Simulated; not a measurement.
## Sr2CoBr2O2: the g tensor from first principles

What g values does Sr2CoBr2O2 have, along which axes, and how far do they hang on the level of theory?

Main program and level: unnamed code; DFT, PBE+U, plane-wave PAW, PAW set soft_2, collinear spin, scalar-relativistic.

## (1) The structure

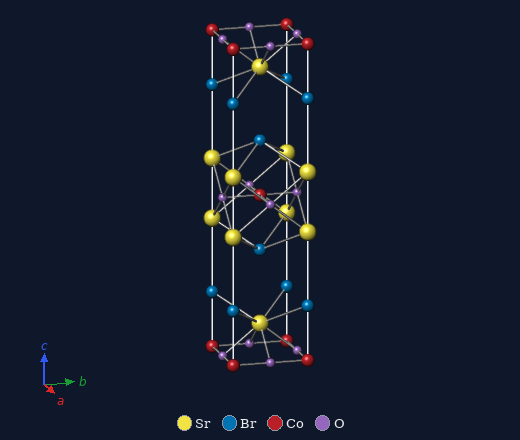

The starting structure, seen slightly off an axis (strontium yellow, bromine blue, cobalt red, oxygen purple). This picture shows the conventional cell, with its axes. Some periodic images of atoms are drawn too.

The structure is a relaxed one from the Materials Project, so its cell can be off by a few per cent.

The primitive cell that is run holds one Co ion, whose images are parallel to it.

## (2) Spin density and spin-orbit coupling

One collinear run gives the spin density, also at the nuclei; a second pass then couples the two spin channels by spin-orbit coupling for several directions of the moment, which gives orbital moments and direction energies. U = 4 eV on Co is meant to offset the tendency of semilocal functionals to spread the spin.

Input file input.yaml:

```yaml
crystal:
  lattice:
    - [-2.0512879551, 2.0512879551, 8.6795782593]
    - [2.0512879551, -2.0512879551, 8.6795782593]
    - [2.0512879551, 2.0512879551, -8.6795782593]
  atoms:
    - { symbol: Sr, position: [0.594756, 0.594756, 0.0] }
    - { symbol: Sr, position: [0.405244, 0.405244, 0.0] }
    - { symbol: Br, position: [0.827441, 0.827441, 0.0] }
    - { symbol: Br, position: [0.172559, 0.172559, 0.0] }
    - { symbol: Co, position: [0.0, 0.0, 0.0], spin: 3.0 }
    - { symbol: O, position: [0.5, 0.0, 0.5] }
    - { symbol: O, position: [0.0, 0.5, 0.5] }
magnetization:
  spin_polarized: true
kpoints:
  mp_grid: { grid: [6, 6, 6] }
scf:
  lower_state_search: "off"
  occupations: { method: fermi_dirac, width: 0.01 }
hamiltonian:
  xc: pbe
  hubbard: [{ species: Co, l: d, u_eff: 4 }]
output:
  efg:
    contact_densities: true
    quadrupole_moments_barn: { Sr: 0.305, Br: 0.2579, Co: 0.42, O: -0.02558 }
  forces: true
  eigenstates:
    nscf_kmesh: { grid: [6, 6, 6] }
    top_band: c72
    magnetocrystalline_anisotropy:
      directions:
# [... lines on directions and stored grids left out ...]
```

The run is started by

```
> dft run input.yaml --threads 2 --pin off --max-ram 5120MiB --backend cpu --events-out ev --progress --plain --runs-dir out
```

Numbers of over 12 decimals in the logs are rounded to 6 here.

Output:

```text
basis.fft_grid_basis auto: the FFT boxes are laid along the combinations [[1, -1, 0], [0, 1, 0], [1, 0, 1]] of the cell's own vectors, 5.802, 9.152 and 4.103 Å long. The dense box has 40×64×30 points. Along the cell's own vectors, as sized, it would have 64×64×64, 3.41 times as many. Of the 16 symmetry operations that the crystal satisfies within crystal.symmetry.tolerance (time reversal apart; of a slab, those that  [...]
[...]
Sr: output.efg is read without spin–orbit coupling, which moves field gradients at and beside such atoms by some per cent and up to a factor of two; PAW files take it under magnetization.noncollinear and magnetization.spin_orbit
Engine: dft, x86_64-unknown-linux-gnu
Pseudopotentials: kind: paw
Pseudopotential: Sr, paw, valence charge 10, recommended cutoff 420 eV (normal), Sr.paw
Pseudopotential: Br, paw, valence charge 7, recommended cutoff 420 eV (normal), Br.paw
Pseudopotential: Co, paw, valence charge 17, recommended cutoff 420 eV (normal), Co.paw
Pseudopotential: O, paw, valence charge 6, recommended cutoff 420 eV (normal), O.paw
Functional definition: PBE
  parameter kappa = 0.804
  parameter beta = 0.066725
  exchange = pbe_x(kappa = kappa, mu = beta*pi^2/3)
  correlation = pbe_c(beta = beta)
Crystal: 7 atoms, lattice volume = 146.087 Å³
Basis set: ecut = 420 eV, 2849 PW (Γ), FFT grids on a1−a2, a2, a1+a3, exchange–correlation on 80×128×60 points (8 copies of the dense FFT grid, shifted against one another)
Bands: 40, of which v1, the nominal top of the filled ones, is band 32 counted from 1 (31 counted from 0)
Symmetry: 16 space group operations
Space group: I4/mmm (ITA 139), of the structure as read, at distance tolerance 5.3e-5 Å
Magnetic group: BNS 139.531 (UNI 1191), of the structure as read, at distance tolerance 5.3e-5 Å
k-points: 30 of 216
Non-local potential: Sr, projectors of the file, l = 0: 3, l = 1: 2, l = 2: 2
Non-local potential: Br, projectors of the file, l = 0: 2, l = 1: 2, l = 2: 2
Non-local potential: Co, projectors of the file, l = 0: 3, l = 1: 2, l = 2: 3, l = 3: 1
Non-local potential: O, projectors of the file, l = 0: 2, l = 1: 2, l = 2: 1
PAW form: soft (Blöchl's): semilocal exchange-correlation on the pseudo side does not see the compensation charge
PAW one-centre angular grid: Sr, 110 points (default); XC on 64 Gauss nodes
PAW one-centre angular grid: Br, 110 points (default); XC on 64 Gauss nodes
PAW one-centre angular grid: Co, 590 points (default); XC on 64 Gauss nodes
PAW one-centre angular grid: O, 110 points (default); XC on 64 Gauss nodes
Initial density: superposition of atomic densities (chi_scale 0.1, normalization cell, long waves kept (reshape's long-wave potential 0.04 eV rms))
Starting moments: Σ|m| = 3 μB on 1 of 7 sites
Initial wavefunctions: pseudopotential atomic-orbital guess
Functional: x = pbe(κ = 0.804, μ = 0.219515), c = pbe(β = 0.066725)
SCF iter   1: F=—  HF=-18926.420155 eV  |F-HF|=—  |Δ(HF+E_count)|=         —  Δρ=1.76e-1 (↑3.81e-2 ↓1.76e-1)  dr2=7.40e1  dr2_m=8.46e0  M=0.775 μB ∫|m|=0.894 μB  β_m=0.30  ethr=3.10e-3  ⟨swp⟩=10.6  Hψ=13628  notcnv=0
preconditioner: auto → Resta (q_TF=auto, 2.371 Å⁻¹)  ε∞=4.1  [insulator: Δε(μ)=0.028 eV  Ē_g=12.466 eV  σ=0.010 eV  W_gap=0.55  n_scr=42 (ndim 8)  ℏωp=21.9 eV  f_vac=0.002  D(μ)=2.77/eV (n_scr^D=12)  ε∞_Penn≈4.1]
spin=Collinear: Resta preconditioning applied to the charge; magnetization (m = ρ↑ − ρ↓) channel mixes plain (no charge-response kernel on spin).
SCF iter   2: F=—  HF=-18925.728618 eV  |F-HF|=—  |Δ(HF+E_count)|=   6.92e-1  Δρ=1.26e-1 (↑6.62e-2 ↓1.26e-1)  dr2=4.20e1  dr2_m=1.30e0  M=3.695 μB ∫|m|=4.133 μB  β_m=0.30  ethr=3.10e-3  ⟨swp⟩=4.3  Hψ=6089  notcnv=0  defer=164
preconditioner: auto → Kerker (q_TF=auto, 2.371 Å⁻¹)  [metal: Δε(μ)=0.006 eV  Ē_g=8.249 eV  σ=0.010 eV  W_gap=0.15  n_scr=42 (ndim 8)  ℏωp=18.2 eV  f_vac=0.000  D(μ)=8.07/eV (n_scr^D=80)]
spin=Collinear: Kerker preconditioning applied to the charge; magnetization (m = ρ↑ − ρ↓) channel mixes plain (no charge-response kernel on spin).
SCF iter   3: F=—  HF=-18922.385117 eV  |F-HF|=—  |Δ(HF+E_count)|=    3.34e0  Δρ=2.29e-2 (↑2.29e-2 ↓2.28e-2)  dr2=2.79e0  dr2_m=2.43e-1  M=3.000 μB ∫|m|=3.090 μB  β_m=0.30  ethr=3.10e-3  ⟨swp⟩=3.3  Hψ=5792  notcnv=0  defer=176
Mixer restart at iter 3: flushing history
spin-set hold released at iteration 3 (the charge has settled, or the pull on large starting moments outlasts its swing): the magnetisation degrees of freedom join the quasi-Newton model from the next iteration; the mixer history was flushed
SCF iter   4: F=—  HF=-18922.645878 eV  |F-HF|=—  |Δ(HF+E_count)|=   2.61e-1  Δρ=2.42e-2 (↑1.46e-2 ↓2.42e-2)  dr2=1.79e0  dr2_m=2.65e-1  M=2.944 μB ∫|m|=3.006 μB  β_m=0.65  ethr=3.10e-3  ⟨swp⟩=2.4  Hψ=3289  notcnv=0  defer=155
SCF iter   5: F=—  HF=-18923.465136 eV  |F-HF|=—  |Δ(HF+E_count)|=   8.19e-1  Δρ=1.35e-2 (↑9.04e-3 ↓1.35e-2)  dr2=1.00e0  dr2_m=2.31e-2  M=3.000 μB ∫|m|=3.044 μB  β_m=0.72  ethr=2.83e-3  ⟨swp⟩=3.1  Hψ=3531  notcnv=0  defer=184
SCF iter   6: F=—  HF=-18923.197847 eV  |F-HF|=—  |Δ(HF+E_count)|=   2.67e-1  Δρ=1.05e-2 (↑5.64e-3 ↓1.05e-2)  dr2=2.18e-1  dr2_m=4.71e-2  M=3.000 μB ∫|m|=3.029 μB  β_m=0.68  ethr=1.59e-3  ⟨swp⟩=3.1  Hψ=4352  notcnv=0  defer=197
SCF iter   7: F=—  HF=-18923.315799 eV  |F-HF|=—  |Δ(HF+E_count)|=   1.18e-1  Δρ=4.49e-3 (↑2.18e-3 ↓4.49e-3)  dr2=2.02e-1  dr2_m=5.53e-3  M=3.000 μB ∫|m|=3.032 μB  β_m=0.84  ethr=3.46e-4  ⟨swp⟩=2.1  Hψ=3814  notcnv=0  defer=193
SCF iter   8: F=—  HF=-18923.290424 eV  |F-HF|=—  |Δ(HF+E_count)|=   2.54e-2  Δρ=2.57e-3 (↑1.91e-3 ↓2.57e-3)  dr2=5.98e-2  dr2_m=4.94e-4  M=3.000 μB ∫|m|=3.030 μB  β_m=0.81  ethr=3.21e-4  ⟨swp⟩=3.3  Hψ=3880  notcnv=0  defer=191
SCF iter   9: F=—  HF=-18923.281535 eV  |F-HF|=—  |Δ(HF+E_count)|=   8.89e-3  Δρ=1.45e-3 (↑1.06e-3 ↓1.45e-3)  dr2=2.54e-2  dr2_m=1.08e-4  M=3.000 μB ∫|m|=3.031 μB  β_m=0.80  ethr=9.49e-5  ⟨swp⟩=3.2  Hψ=4133  notcnv=0  defer=194
[...]
SCF iter  11: F=—  HF=-18923.276126 eV  |F-HF|=—  |Δ(HF+E_count)|=   6.57e-4  Δρ=5.26e-4 (↑2.43e-4 ↓5.26e-4)  dr2=3.86e-4  dr2_m=1.46e-4  M=3.000 μB ∫|m|=3.032 μB  β_m=0.92  ethr=7.00e-6  ⟨swp⟩=3.5  Hψ=4111  notcnv=0  defer=191
SCF iter  12: F=—  HF=-18923.276149 eV  |F-HF|=—  |Δ(HF+E_count)|=   2.31e-5  Δρ=1.18e-4 (↑1.18e-4 ↓9.82e-5)  dr2=4.48e-5  dr2_m=2.30e-6  M=3.000 μB ∫|m|=3.032 μB  β_m=0.96  ethr=6.13e-7  ⟨swp⟩=2.1  Hψ=4279  notcnv=0  defer=191
SCF iter  13: F=—  HF=-18923.276273 eV  |F-HF|=—  |Δ(HF+E_count)|=   1.24e-4  Δρ=2.49e-5 (↑2.00e-5 ↓2.49e-5)  dr2=4.53e-6  dr2_m=4.32e-8  M=3.000 μB ∫|m|=3.032 μB  β_m=0.98  ethr=7.11e-8  ⟨swp⟩=2.1  Hψ=4133  notcnv=0  defer=191
SCF iter  14: F=—  HF=-18923.276275 eV  |F-HF|=—  |Δ(HF+E_count)|=   1.39e-6  Δρ=6.60e-6 (↑6.28e-6 ↓6.60e-6)  dr2=4.80e-7  dr2_m=2.05e-9  M=3.000 μB ∫|m|=3.032 μB  β_m=0.99  ethr=7.19e-9  ⟨swp⟩=2.0  Hψ=3565  notcnv=0  defer=191
iter 15 met the thresholds in force, and the SCF goes on: an eigenvalue changes by 0.25 meV, over its tolerance of 0.07 meV (output.eigenvalues, Limitations)
SCF iter  15: F=-18923.276275 eV  HF=-18923.276275 eV  |F-HF|=1.90e-8  |Δ(HF+E_count)|=   3.47e-7  Δρ=2.20e-6 (↑2.20e-6 ↓1.96e-6)  dr2=4.23e-8  dr2_m=3.46e-10  M=3.000 μB ∫|m|=3.032 μB  β_m=0.99  ethr=1.59e-10  ⟨swp⟩=18.3  Hψ=22888  notcnv=0
iter 16 met the thresholds in force, and the SCF goes on: an eigenvalue changes by 0.53 meV, over its tolerance of 0.50 meV (output.eigenvalues, Limitations)
SCF iter  16: F=-18923.276275 eV  HF=-18923.276275 eV  |F-HF|=8.13e-9  |Δ(HF+E_count)|=   3.26e-8  Δρ=1.84e-6 (↑1.50e-6 ↓1.84e-6)  dr2=1.18e-8  dr2_m=9.24e-11  M=3.000 μB ∫|m|=3.032 μB  β_m=1.00  ethr=6.71e-11  ⟨swp⟩=6.9  Hψ=15405  notcnv=0
Mixer restart at iter 16: flushing history
SCF iter  17: F=-18923.276275 eV  HF=-18923.276275 eV  |F-HF|=8.75e-8  |Δ(HF+E_count)|=   1.98e-8  Δρ=5.27e-6 (↑4.16e-6 ↓5.27e-6)  dr2=8.85e-8  dr2_m=7.17e-10  M=3.000 μB ∫|m|=3.032 μB  ethr=1.87e-11  ⟨swp⟩=7.2  Hψ=16353  notcnv=0
SCF 1 converged in 17 iterations: F = -18923.276275 eV  dr2 = 8.85e-8
  greatest PAW one-centre occupation: 1.003 electrons in one spin orbital (limit 2), on the Co atom at site 4 (counted from 0), in its partial waves of l = 1
NSCF: frozen V_eff on 30 k-points
Magnetocrystalline anisotropy: 0 of 30 k-points coupled
Magnetocrystalline anisotropy: 30 of 30 k-points coupled
SCF converged after 17 iterations
an eigenvalue changed by more than its tolerance at an iteration that met the thresholds in force, so the SCF went on 2 times, its first undamped step at iteration 16: the last check found none over its tolerance
Magnetization: 3.0000 μB (33.0000 up, 30.0000 down)
Absolute magnetization: 3.0306 μB (∫|ρ↑−ρ↓|, with the PAW one-centre terms)
Spin contamination: 0.0052 ħ² per cell (⟨S²⟩ above its minimum at these occupations)
Per-site moments (μB) at R_I (Å): [(-0.000560787, 1.084603), (-0.000560787, 1.084603), (0.022835, 1.235635), (0.022835, 1.235635), (2.517872, 0.846156), (0.096695, 0.846156), (0.096695, 0.846156)]
Free energy (F): -18923.276275 eV
Harris-Foulkes:  -18923.276275 eV  (|F-HF|=8.75e-8)
Internal energy: -18923.276275 eV  (E = F + TS)
E sigma→0 (E₀):  -18923.276275 eV
Fermi energy:    8.664203 eV
[...]
--- Forces (eV/Å), atoms counted from 1 ---
  atom   1  Sr     0.00000000     0.00000000    -0.05072871
  atom   2  Sr     0.00000000    -0.00000000     0.05072871
  atom   3  Br     0.00000000    -0.00000000     0.03632870
  atom   4  Br     0.00000000    -0.00000000    -0.03632870
  atom   5  Co     0.00000000     0.00000000    -0.00000000
  atom   6  O      0.00000000     0.00000000    -0.00000000
  atom   7  O      0.00000000     0.00000000    -0.00000000
  max |Σ_I F_I| component: 6.94e-18 eV/Å
--- PAW observables at the nuclei: V_zz in 10²¹ V/m², potentials from the cell's mean, atoms counted from 1 ---
[...]
atom   2  Sr V_zz =    +2.416664   η = 0.0000   by run symmetry: allowed   C_q = +17.8226 MHz
            electrostatic potential = -5508.963857 V   contact ρ = 401064.385870 e/Å³   contact ρ_s (e/Å³): all electrons +0.021987, valence +0.022166
  atom   3  Br V_zz =    +2.640834   η = 0.0000   by run symmetry: allowed   C_q = +16.4682 MHz
            electrostatic potential = -4908.973758 V   contact ρ = 293238.389290 e/Å³   contact ρ_s (e/Å³): all electrons +0.295498, valence +0.263732
  atom   4  Br V_zz =    +2.640834   η = 0.0000   by run symmetry: allowed   C_q = +16.4682 MHz
            electrostatic potential = -4908.973758 V   contact ρ = 293238.389290 e/Å³   contact ρ_s (e/Å³): all electrons +0.295498, valence +0.263732
  atom   5  Co V_zz =   -10.258973   η = 0.0000   by run symmetry: allowed   C_q = -104.1856 MHz
            electrostatic potential = -3382.666728 V   contact ρ = 114677.286002 e/Å³   contact ρ_s (e/Å³): all electrons -0.511694, valence +6.239192
  atom   6  O  V_zz =    +5.099009   η = 0.1038   by run symmetry: allowed   C_q = -3.1538 MHz
            electrostatic potential = -623.993198 V   contact ρ = 2156.892803 e/Å³   contact ρ_s (e/Å³): all electrons +0.915355, valence +1.043133
  atom   7  O  V_zz =    +5.099009   η = 0.1038   by run symmetry: allowed   C_q = -3.1538 MHz
            electrostatic potential = -623.993198 V   contact ρ = 2156.892803 e/Å³   contact ρ_s (e/Å³): all electrons +0.915355, valence +1.043133
--- Band table (eV; the first three rows and the last of 60) ---
[...]
Occupation matrices written to <dir>
```

Run time: 75 s. Hardware: 2 threads of Intel Xeon Platinum 8488C (Sapphire Rapids), shared host; peak memory 1.1 GiB; 2.4 min of CPU time.

The cell carries 3.00 μB, S = 3/2 on each ion. Co (atom 5) has 4 O + 2 Br at 2.05 to 3.00 Å round it and 2.52 μB in its sphere.

Energies and orbital moments by direction:

```
direction  energy (meV)  orbital moment (μB)  on atom 5 (μB)
  [1 0 0]        0.0000               0.2294          0.2274
  [0 1 0]        0.0000               0.2294          0.2274
  [0 0 1]        5.9701               0.0154          0.0123
  [1 1 0]        0.0047               0.2292          0.2272
  [1 0 1]        2.9107               0.1228          0.1203
  [0 1 1]        2.9107               0.1228          0.1203
  [1 1 1]        1.9263               0.1583          0.1560
```

With g(n) = 2.0023 + L(n)/S, L and S summed over the cell's ions (S = 3/2), fitted to a symmetric tensor and averaged over the point group, the principal values are:

```
     g  axis x  axis y  axis z
2.0126    0.00    0.00    1.00
2.1553    0.00    1.00    0.00
2.1553    1.00    0.00    0.00
```

The direction energies per ion, fitted to a tensor and divided by S(S − 1/2), give D = +32.1 cm⁻¹ (+962 GHz).

Isotropic hyperfine couplings from the spin density at the nuclei:

```
atom  nucleus  atoms with this value  A_iso (MHz)
   6      ¹⁷O                      2        -27.4
   5     ⁵⁹Co                      1        -26.7
   3     ⁸¹Br                      2         17.7
   1     ⁸⁷Sr                      2         -0.2
```

The ion's own value rests on core polarisation and comes out too small in this program at this level.

## (3) Cost against result

No level is known beforehand to be right for these quantities, so U, numerical settings and the positions are varied. Left out: PBE and PBE+U Co 2 eV, where the moment isn't a whole number.

Times are on 2 threads of Intel Xeon Platinum 8488C (Sapphire Rapids), shared host.

```
                             run   mesh     time  moment (μB)      g₁      g₂      g₃  D (MHz)  A_iso ⁵⁹Co (MHz)  A_iso ¹⁷O (MHz)
                   PBE+U Co 4 eV  6×6×6     75 s         3.00  2.0126  2.1553  2.1553    9.6e5             -26.7            -27.4
                   PBE+U Co 6 eV  6×6×6     77 s         3.00  2.0101  2.1583  2.1583    8.6e5             -37.6            -24.9
PBE+U Co 4 eV, relaxed positions  6×6×6     70 s         3.00  2.0125  2.1549  2.1549    9.6e5             -27.8            -27.4
       PBE+U Co 4 eV, finer mesh  8×8×8  1.7 min         3.00  2.0126  2.1552  2.1552    9.6e5             -26.7            -27.4
```

## (4) A run with a fault

One setting is now spoilt on purpose, to see whether the program objects and how far the results move.

input.yaml, as its differences from that of step 2:

```diff
@@ -19,3 +19,3 @@
   lower_state_search: "off"
-  occupations: { method: fermi_dirac, width: 0.01 }
+  occupations: { method: fermi_dirac, width: 0.4 }
 hamiltonian:
```

Output:

```text
[...]
band count auto-derived: 46 (N_el = 63.0; filled up to band 32; 40 by the electrons, moments and atoms)
[...]
Crystal: 7 atoms, lattice volume = 146.087 Å³
Basis set: ecut = 420 eV, 2849 PW (Γ), FFT grids on a1+a3, a2+a3, a3, exchange–correlation on 60×60×128 points (8 copies of the dense FFT grid, shifted against one another)
Bands: 46, of which v1, the nominal top of the filled ones, is band 32 counted from 1 (31 counted from 0)
[... 1 set-up line as in the run before ...]
[...]
k-points: 30 of 216
[...]
Starting moments: Σ|m| = 3 μB on 1 of 7 sites
[...]
SCF iter   1: F=—  HF=-18927.784439 eV  |F-HF|=—  |Δ(HF+E_count)|=         —  Δρ=1.73e-1 (↑3.61e-2 ↓1.73e-1)  dr2=7.47e1  dr2_m=7.80e0  M=1.094 μB ∫|m|=1.125 μB  β_m=0.30  ethr=3.10e-3  ⟨swp⟩=9.2  Hψ=14966  notcnv=0
[...]
Entropy (-TS):   -0.273993 eV (-39.142 meV/atom)
Fermi energy:    8.348574 eV
[...]
--- Forces (eV/Å), atoms counted from 1 ---
  atom   1  Sr     0.00000000    -0.00000000    -0.03801826
  atom   2  Sr     0.00000000     0.00000000     0.03801826
  atom   3  Br     0.00000000     0.00000000     0.02815881
  atom   4  Br     0.00000000     0.00000000    -0.02815881
  atom   5  Co    -0.00000000     0.00000000    -0.00000000
  atom   6  O      0.00000000     0.00000000     0.00000000
  atom   7  O      0.00000000     0.00000000     0.00000000
  max |Σ_I F_I| component: 1.04e-17 eV/Å
[...]
atom   5  Co V_zz =    -9.346586   η = 0.0000   by run symmetry: allowed   C_q = -94.9198 MHz
[...]
atom   6  O  V_zz =    +5.669668   η = 0.0850   by run symmetry: allowed   C_q = -3.5068 MHz
[...]
atom   7  O  V_zz =    +5.669668   η = 0.0850   by run symmetry: allowed   C_q = -3.5068 MHz
[...]
--- Band table (eV; the first three rows and the last of 60) ---
[...]
Occupation matrices written to <dir>
[key lines of the parts left out:]
SCF converged after 20 iterations
Magnetization: 2.8540 μB (32.9270 up, 30.0730 down)
Free energy (F): -18923.348481 eV
```

Wall time 69 s (2 threads); peak memory 0.94 GiB.

The run ends with a warning (filled band counts differ across k points, gradients without spin orbit), and it is unsound (the smearing spills electrons over the gap and shrinks the moment): the cell's moment is 2.85 μB where the sound run has 3.00, g averages 2.1204 against 2.1077 and A_iso on Co (atom 5) is -24.7 MHz against -26.7. The fix: use a width of about 0.01 eV.

## (5) Outcome

* spin: S = 3/2 on Co (as for Co²⁺ high-spin d⁷), 4 O + 2 Br at 2.05 to 3.00 Å
* g: ⊥ 2.1553, ∥ 2.0126
* D: +32.1 cm⁻¹ (+962 GHz)
* A_iso on O, atom 6: -27.4 MHz (¹⁷O)
* A_iso on Co, atom 5: -26.7 MHz (⁵⁹Co)
* A_iso on Br, atom 3: 17.7 MHz (⁸¹Br)
* A_iso on Sr, atom 1: -0.2 MHz (⁸⁷Sr)

**Reading.** As a paramagnet of local spins, Sr2CoBr2O2 has S = 3/2 on each ion and g = ⊥ 2.1553, ∥ 2.0126, with D = +32.1 cm⁻¹ (+962 GHz) (PBE+U Co 4 eV); the run puts the contact coupling on Co at -27 MHz. The shift is positive: in a shell more than half full the orbital moment adds to the spin. D > 0: the spin prefers the plane across the main axis. The mean g shift is +0.105 at U = 4 eV and +0.107 at U = 6 eV. The run with finer mesh moves g by less than 0.0001. Over the levels the principal g values move by up to 0.0031. Over the levels whose D holds up it spans +28.6 cm⁻¹ (+858 GHz) to +32.1 cm⁻¹ (+962 GHz). Relaxing the positions moves the mean g by -0.0003 and D from 9.6e5 to 9.6e5 MHz. Orbital moments are counted in the atomic spheres alone, and such calculations usually give late ions like this one too small a g shift. The contact coupling of a d ion comes from core polarisation, which the runs underestimate, at times by more than half, by the functional and perhaps by the program's treatment of the core; the orbital part of the hyperfine coupling isn't included. Octahedral Co²⁺ has an unquenched orbital moment; its EPR is read with an effective spin 1/2, which this calculation doesn't give. The parallel pattern is a device, not a claim about the crystal's order. In it the couplings also hold the fields sent by neighbouring ions, which cancel in part in other patterns, so they aren't those of a dilute ion. In a concentrated magnet the direction energies also hold anisotropic exchange.

[Logs are printed without paths, hosts, clocks, repeated set-up lines and the standing remarks that a program may print on its own settings, such as how far it seeks lower states.]

[Hosts, paths, dates, database ids (printed as entryN), source tags and the programs' standing remarks are cut or masked in the printed files.]

[A later check with an all-electron program, on Mn²⁺ in one crystal, gave about the same coupling, so for Mn the shortfall against experiment is probably not the program's treatment of the core; other ions were not checked so.]
